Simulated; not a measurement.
**LiMg: energies, forces and stress near the listed structure**

Aim: see how energy, forces, stress and gap of LiMg answer to further strains and shifts, distortions that keep the symmetry. Nothing is relaxed unless a step says so.

Computed with an electronic-structure code (DFT PBEsol, scalar-relativistic, plane waves, PAW, unless a step's input says otherwise).

## Step 1: The system as given

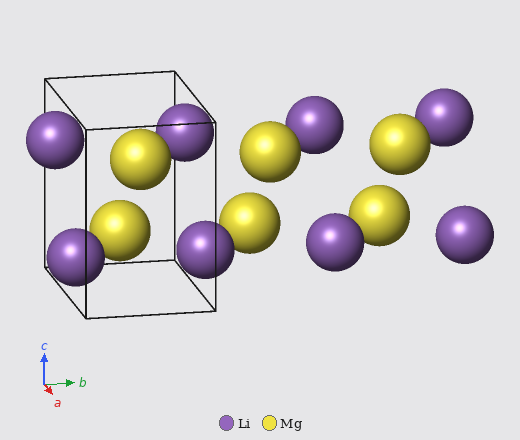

Start, viewed slightly off an axis; lithium purple, magnesium yellow. 1×3×1 cells are drawn. Atoms on the faces are drawn again on the opposite ones.

Structure file:

```cif
data_structure
_symmetry_space_group_name_H-M 'Pmma'
_symmetry_Int_Tables_number 51
_cell_length_a 4.9126
_cell_length_b 3.3402
_cell_length_c 4.9340
_cell_angle_alpha 90.000
_cell_angle_beta 90.000
_cell_angle_gamma 90.000
_cell_volume 80.96
loop_
_atom_site_label
_atom_site_type_symbol
_atom_site_symmetry_multiplicity
_atom_site_Wyckoff_symbol
_atom_site_fract_x
_atom_site_fract_y
_atom_site_fract_z
_atom_site_occupancy
Li1 Li 2 e 0.75000 0.00000 0.25712 1
Mg1 Mg 2 f 0.25000 0.50000 0.24387 1
```

The structure comes from the Materials Project (structure only).

## Step 2: A distortion of lower symmetry

The change: strain xx, yy, zz, yz, xz, xy = +3.7, -5.4, -4.5, +0.0, +0.0, +6.0 %; atoms moved by 0.10 Å root mean square, at most 0.16 Å.

Contents of input.yaml:

```yaml
crystal:
  lattice:
    - [5.0940482412, 0.2947575, 0.0]
    - [0.20041494, 3.1610780436, 0.0]
    - [0.0, 0.0, 4.7104013177]
  atoms:
    - { symbol: Li, position: [0.75, 0.0, 0.2896128378] }
    - { symbol: Li, position: [0.25, 0.0, 0.7368959782] }
    - { symbol: Mg, position: [0.25, 0.5, 0.2206201906] }
    - { symbol: Mg, position: [0.75, 0.5, 0.7528709935] }
basis:
  ecutwfc: 420
kpoints:
  mp_grid: { grid: [8, 12, 8] }
hamiltonian:
  xc: pbesol
scf:
  occupations: { method: gaussian, width: 0.1 }
output:
  forces: true
  stress: true
  eigenvalues: true
  populations: true
```

Command:

```
$ dft run input.yaml --threads 1 --pin off --max-ram 1331MiB --backend cpu --events-out ev --progress --plain --runs-dir out
```

The program printed, shortened:

```text
Warning: RAYON_NUM_THREADS=1 ignored (pool sized by the plan → 1); use --threads N
[...]
Pseudopotentials: kind: paw
Pseudopotential: Li, paw, valence charge 3, recommended cutoff 420 eV (normal), Li.paw
Pseudopotential: Mg, paw, valence charge 10, recommended cutoff 420 eV (normal), Mg.paw
Functional definition: PBEsol
[...]
Crystal: 4 atoms, lattice volume = 75.572 Å³
Basis set: ecut = 420 eV, 1493 PW (Γ), exchange–correlation on 72×48×64 points (8 copies of the dense FFT grid, shifted against one another)
Bands: 17, of which v1, the nominal top of the filled ones, is band 13 counted from 1 (12 counted from 0)
Symmetry: 2 space group operations
Space group: P2 (ITA 3), of the structure as read, at distance tolerance 4.2e-5 Å
k-points: 250 of 768 (time reversal used)
[...]
SCF iter   1: F=—  HF=-4230.128344 eV  |F-HF|=—  |Δ(HF+E_count)|=         —  Δρ=1.92e-3  dr2=1.68e-3  ethr=1.77e-3  ⟨swp⟩=4.7  Hψ=19700  notcnv=0
[...]
SCF iter   6: F=-4230.125102 eV  HF=-4230.125102 eV  |F-HF|=1.10e-7  |Δ(HF+E_count)|=   4.33e-7  Δρ=1.31e-5  dr2=8.80e-8  ethr=3.85e-10  ⟨swp⟩=3.5  Hψ=16590  notcnv=0
[...]
SCF converged after 6 iterations
Free energy (F): -4230.125102 eV
[...]
E sigma→0 (E₀):  -4230.121444 eV
Entropy (-TS):   -0.007316 eV (-1.829 meV/atom)
Fermi energy:    4.141225 eV
[...]
--- Forces (eV/Å), atoms counted from 1 ---
  atom   1  Li     0.00000000    -0.00000000    -0.51885629
  atom   2  Li     0.00000000    -0.00000000    -0.22249535
  atom   3  Mg     0.00000000     0.00000000     0.26908042
  atom   4  Mg     0.00000000     0.00000000     0.47228001
[...]
--- Stress (GPa, compression-positive) ---
       -1.136792      -2.024206       0.000000
       -2.024206       2.798804       0.000000
        0.000000       0.000000       4.396066
  P = ⅓ Tr σ = 2.0194 GPa (20.194 kbar)
--- Band table (eV; the first three rows and the last of 250) ---
  k-point 0: bands = ["-71.3294", "-71.3193", "-41.3826", "-41.3567", "-38.2786", "-38.2736", "-38.2682", "-38.2629", "-38.2534", "-38.2427", "-1.6414", "2.8866", "3.5297", "3.9370", "6.1255", "8.6254", "8.9244"]
[...]
--- Löwdin populations: 4 sites ---
  site symbol       q [e]
     0     Li      3.1106
     1     Li      3.1117
     2     Mg      9.2892
     3     Mg      9.2884
  spilling = 0.046156 (of n_electrons = 26.000000)
```

Run time: 58 s. Hardware: 1 thread of an x86-64 CPU, shared host; peak memory 0.59 GiB.

By site:

```csv
atom,Löwdin electrons
Li1,3.11
Li2,3.11
Mg3,9.29
Mg4,9.29
```

The Löwdin counts miss 1.20 of the 26 electrons, which the atomic orbitals do not span, so they are no charges.

## Step 3: A change within the space group

Against the listed cell: strain xx, yy, zz, yz, xz, xy = +1.5, -0.1, +1.4, +0.0, +0.0, +0.0 %; atoms moved by 0.06 Å root mean square, at most 0.08 Å.

Contents of input.yaml:

```yaml
crystal:
  lattice:
    - [4.9844967038, 0.0, 0.0]
    - [0.0, 3.3380110332, 0.0]
    - [0.0, 0.0, 5.0031331052]
  atoms:
    - { symbol: Li, position: [0.75, 0.0, 0.2622358369] }
    - { symbol: Li, position: [0.25, 0.0, 0.7377641631] }
    - { symbol: Mg, position: [0.25, 0.5, 0.2602912478] }
    - { symbol: Mg, position: [0.75, 0.5, 0.7397087522] }
basis:
  ecutwfc: 420
kpoints:
  mp_grid: { grid: [8, 12, 8] }
hamiltonian:
  xc: pbesol
scf:
  occupations: { method: gaussian, width: 0.1 }
output:
  forces: true
  stress: true
  eigenvalues: true
```

Command:

```
$ dft run input.yaml --threads 1 --pin off --max-ram 1331MiB --backend cpu --events-out ev --progress --plain --runs-dir out
```

The program printed, shortened:

```text
Warning: RAYON_NUM_THREADS=1 ignored (pool sized by the plan → 1); use --threads N
[...]
[... 4 set-up lines as earlier in the session ...]
[...]
Crystal: 4 atoms, lattice volume = 83.244 Å³
Basis set: ecut = 420 eV, 1607 PW (Γ), exchange–correlation on 72×48×72 points (8 copies of the dense FFT grid, shifted against one another)
Bands: 17, of which v1, the nominal top of the filled ones, is band 13 counted from 1 (12 counted from 0)
Symmetry: 8 space group operations
Space group: Pmma (ITA 51), of the structure as read, at distance tolerance 4.4e-5 Å
k-points: 175 of 768
[...]
SCF iter   1: F=—  HF=-4230.307801 eV  |F-HF|=—  |Δ(HF+E_count)|=         —  Δρ=1.67e-3  dr2=1.18e-3  ethr=1.77e-3  ⟨swp⟩=4.6  Hψ=14066  notcnv=0
[...]
SCF converged after 6 iterations
Free energy (F): -4230.304901 eV
[...]
E sigma→0 (E₀):  -4230.300559 eV
Entropy (-TS):   -0.008683 eV (-2.171 meV/atom)
Fermi energy:    3.516698 eV
[...]
--- Forces (eV/Å), atoms counted from 1 ---
  atom   1  Li     0.00000000     0.00000000    -0.19974919
  atom   2  Li     0.00000000     0.00000000     0.19974919
  atom   3  Mg     0.00000000     0.00000000    -0.20435060
  atom   4  Mg     0.00000000     0.00000000     0.20435060
[...]
--- Stress (GPa, compression-positive) ---
       -1.101819       0.000000       0.000000
        0.000000      -0.450004       0.000000
        0.000000       0.000000      -1.243012
  P = ⅓ Tr σ = -0.9316 GPa (-9.316 kbar)
--- Band table (eV; the first three rows and the last of 175) ---
  k-point 0: bands = ["-72.0644", "-72.0640", "-42.0654", "-42.0628", "-39.0089", "-39.0081", "-39.0042", "-39.0033", "-38.9986", "-38.9979", "-1.9701", "2.7817", "2.7937", "3.4036", "5.4465", "8.0235", "8.0533"]
[...]
```

Wall time 24 s (1 thread of an x86-64 CPU, shared host); peak memory 0.48 GiB.

## Step 4: Variant: ecutwfc 14.7 Ry

Changes to input.yaml since step 3:

```diff
@@ -11,3 +11,3 @@
 basis:
-  ecutwfc: 420
+  ecutwfc: "14.7 Ry"
 kpoints:
@@ -20,3 +20,3 @@
   forces: true
+  eigenvalues: true
   stress: true
-  eigenvalues: true
```

Command:

```
$ dft run input.yaml --threads 1 --pin off --max-ram 1331MiB --backend cpu --events-out ev --progress --plain --runs-dir out
```

The program printed:

```text
Warning: basis.ecutwfc = 200.00368890801178 eV is below the records' recommended 420 eV, and the density's cutoff is lower with it unless basis.ecutrho_ratio is high enough to keep the records' density cutoff: compare with a run at a higher cutoff
Warning: RAYON_NUM_THREADS=1 ignored (pool sized by the plan → 1); use --threads N
Engine: dft, x86_64-unknown-linux-gnu
[... 4 set-up lines as earlier in the session ...]
  exchange = pbesol_x
  correlation = pbesol_c
Crystal: 4 atoms, lattice volume = 83.244 Å³
Basis set: ecut = 200.00368890801178 eV, 515 PW (Γ), exchange–correlation on 48×32×48 points (8 copies of the dense FFT grid, shifted against one another)
Bands: 17, of which v1, the nominal top of the filled ones, is band 13 counted from 1 (12 counted from 0)
[... 2 set-up lines as earlier in the session ...]
k-points: 175 of 768
Non-local potential: Li, projectors of the file, l = 0: 3, l = 1: 2, l = 2: 1
Non-local potential: Mg, projectors of the file, l = 0: 3, l = 1: 2, l = 2: 1
PAW form: soft (Blöchl's): semilocal exchange-correlation on the pseudo side does not see the compensation charge
PAW frozen core: Mg, regenerated for the run's functional, and the local potential with it (the file was generated under x = pbe(κ = 0.804, μ = 0.2195149727645171), c = pbe(β = 0.06672455060314922))
PAW one-centre angular grid: Li, 110 points (default); XC on 64 Gauss nodes
PAW one-centre angular grid: Mg, 110 points (default); XC on 64 Gauss nodes
Initial density: superposition of atomic densities (neutral atoms: chi_scale 0, normalization atom), corrected by the library's trained network
Initial wavefunctions: pseudopotential atomic-orbital guess
Functional: x = pbesol(κ = 0.804, μ = 0.12345679012345678), c = pbesol(β = 0.046)
SCF iter   1: F=—  HF=-4226.368595 eV  |F-HF|=—  |Δ(HF+E_count)|=         —  Δρ=1.91e-2  dr2=7.05e-2  ethr=1.77e-3  ⟨swp⟩=4.0  Hψ=12291  notcnv=0
preconditioner: auto → Kerker (q_TF=auto, 2.247 Å⁻¹)  [metal: Δε(μ)=0.032 eV  Ē_g=4.851 eV  σ=0.100 eV  W_gap=0.18  n_scr=10 (ndim 8)  ℏωp=10.0 eV  f_vac=0.000  D(μ)=1.72/eV (n_scr^D=10)]
SCF iter   2: F=—  HF=-4226.240221 eV  |F-HF|=—  |Δ(HF+E_count)|=   1.28e-1  Δρ=6.88e-3  dr2=8.09e-3  ethr=2.71e-4  ⟨swp⟩=2.0  Hψ=7230  notcnv=0  defer=23
SCF iter   3: F=—  HF=-4226.229132 eV  |F-HF|=—  |Δ(HF+E_count)|=   1.11e-2  Δρ=8.23e-4  dr2=2.26e-4  ethr=3.11e-5  ⟨swp⟩=2.0  Hψ=4884  notcnv=0  defer=23
SCF iter   4: F=—  HF=-4226.229436 eV  |F-HF|=—  |Δ(HF+E_count)|=   3.04e-4  Δρ=1.40e-4  dr2=1.37e-5  ethr=8.70e-7  ⟨swp⟩=2.0  Hψ=4890  notcnv=0  defer=23
SCF iter   5: F=—  HF=-4226.228935 eV  |F-HF|=—  |Δ(HF+E_count)|=   5.01e-4  Δρ=2.33e-5  dr2=7.06e-7  ethr=5.27e-8  ⟨swp⟩=3.0  Hψ=4928  notcnv=0  defer=23
SCF iter   6: F=-4226.228935 eV  HF=-4226.228935 eV  |F-HF|=3.04e-8  |Δ(HF+E_count)|=   6.48e-8  Δρ=7.11e-6  dr2=8.02e-8  ethr=3.85e-10  ⟨swp⟩=5.3  Hψ=11494  notcnv=0
SCF 1 converged in 6 iterations: F = -4226.228935 eV  dr2 = 8.02e-8
SCF converged after 6 iterations
Free energy (F): -4226.228935 eV
Harris-Foulkes:  -4226.228935 eV  (|F-HF|=3.04e-8)
Internal energy: -4226.220302 eV  (E = F + TS)
E sigma→0 (E₀):  -4226.224619 eV
Entropy (-TS):   -0.008633 eV (-2.158 meV/atom)
Fermi energy:    3.517550 eV
--- Per-component energies (eV) ---
  E_band       = -930.413964
  E_kinetic    = 206.723788
  E_local      = -3710.066449  (includes V_loc(G=0)·N_el)
  E_nonlocal   = 122.438596
  E_hartree    = 1324.131502
  E_xc         = -77.888320
  E_vxc        = -100.916804  (∫ρ·V_xc dr)
  E_paw        = -609.156600  (= ΣΔE_a)
  E_vpaw       = -96.864523  (= ΣTr[D̂ρ^β])
  E_aug_tail   = 0.011237  (compensation charges beyond the density's cutoff)
  E_ewald      = -1482.531782
  E_core_change = 0.117725  (= ΣΔE_core)
  E_smearing   = -0.008633  (= −TS)
  E_closure    = 0.000000  (closes the sum)
  Σ components = -4226.228935   (vs F -4226.228935, Δ=0.00e0)
--- Forces (eV/Å), atoms counted from 1 ---
  atom   1  Li     0.00000000     0.00000000    -0.21567694
  atom   2  Li     0.00000000     0.00000000     0.21567694
  atom   3  Mg     0.00000000     0.00000000    -0.20424597
  atom   4  Mg     0.00000000     0.00000000     0.20424597
  max |Σ_I F_I| component: 5.55e-17 eV/Å
--- Stress (GPa, compression-positive) ---
       -0.835166       0.000000       0.000000
        0.000000      -0.489345       0.000000
        0.000000       0.000000      -1.092358
  P = ⅓ Tr σ = -0.8056 GPa (-8.056 kbar)
--- Band table (eV; the first three rows and the last of 175) ---
  k-point 0: bands = ["-72.9764", "-72.9764", "-42.3868", "-42.3851", "-39.7575", "-39.7417", "-39.7326", "-39.6726", "-39.6656", "-39.6626", "-1.9501", "2.7757", "2.7879", "3.4129", "5.5027", "8.0197", "8.0498"]
  k-point 1: bands = ["-72.9843", "-72.9761", "-42.4031", "-42.3866", "-39.7884", "-39.7653", "-39.7641", "-39.6941", "-39.6905", "-39.6810", "-1.8692", "1.9543", "2.8756", "4.1167", "5.8459", "7.1046", "7.6247"]
  k-point 2: bands = ["-72.9876", "-72.9838", "-42.4091", "-42.4024", "-39.7950", "-39.7812", "-39.7709", "-39.7569", "-39.7348", "-39.7215", "-1.6282", "0.9613", "3.1383", "4.7101", "5.9894", "6.9113", "6.9447"]
  k-point 174: bands = ["-72.9853", "-72.9853", "-42.4095", "-42.4095", "-39.8188", "-39.8188", "-39.7647", "-39.7647", "-39.7527", "-39.7527", "2.9983", "2.9983", "3.0589", "3.0589", "3.9512", "3.9512", "5.7411"]
```

Wall time 8.7 s (1 thread of an x86-64 CPU, shared host); peak memory 0.35 GiB.

```csv
run,ending,energy change,pressure (GPa),gap (eV),force (eV/Å),cycles,time
step 3,converged,0,-0.9,0.00,0.20,6,24 s
variant,converged,+1.02 eV/atom,-0.8,0.00,0.22,6,8.7 s
```

Changing the cutoff moves the energy by +1.02 eV/atom. The lower cutoff gives the higher energy: the smaller basis describes the state less well. The log warns that the cutoff is under what these potentials recommend, so the shift is basis error. Cost: 8.7 s against 24 s. These settings are too coarse to quote as the system's properties.

(Continued in part 2 of 2.)
